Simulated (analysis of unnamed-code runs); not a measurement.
# Levels of V_Ca in a monolayer of CaHBr

A Ca vacancy (V_Ca) in a single layer of CaHBr, cut from the P4/nmm crystal, in a cell of 54 atoms before the defect (PBE). None of the levels drawn is filled.

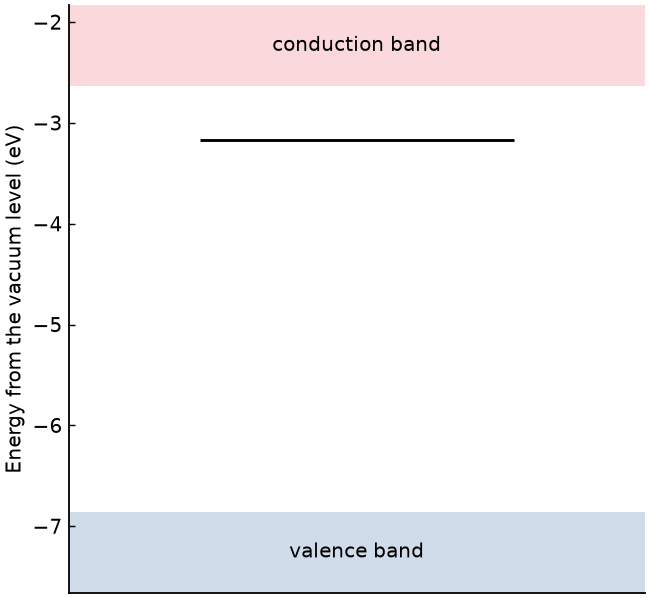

The host's gap runs from 6.86 to 2.63 eV below the vacuum, so it is 4.22 eV wide. PBE makes the gap too small as a rule. More than 0.15 eV from its edges the defect has no filled level, and one empty one, 3.68 eV above the valence edge. The neutral defect costs 3.92 eV if Ca is exchanged with the pure element, which is one end of the range of conditions. Two more levels (two filled) lie closer to the band edges and are left out, since in such a cell they can't be told from the host's. The layer was cut from the bulk crystal; whether it can stand alone isn't tested. These are one-particle levels of the neutral defect at the zone centre; they show where charge could go, not at which Fermi level the charge changes.

Values given without a source come from calculations.

Measured cost of this study's runs, whether or not they are used above (PBE, cutoff 420 eV), all on 4 threads of Intel Xeon 6975P-C (Granite Rapids), shared host:

| run | formula | atoms | k-mesh | wall time |
| --- | --- | --- | --- | --- |
| cell relaxation | CaHBr | 6 | 9×9×1 | 12 s |
| SCF | CaHBr | 54 | 2×2×1 | 9.2 s |
| relaxation of atoms | CaHBr | 54 | 2×2×1 | 51 s |
| SCF and bands | CaHBr | 6 | 6×6×1 | 4.4 s |
| relaxation of atoms | Ca17H18Br18 | 53 | 2×2×1 | 6 min |
| SCF | Ca17H18Br18 | 53 | 2×2×1 | 86 s |
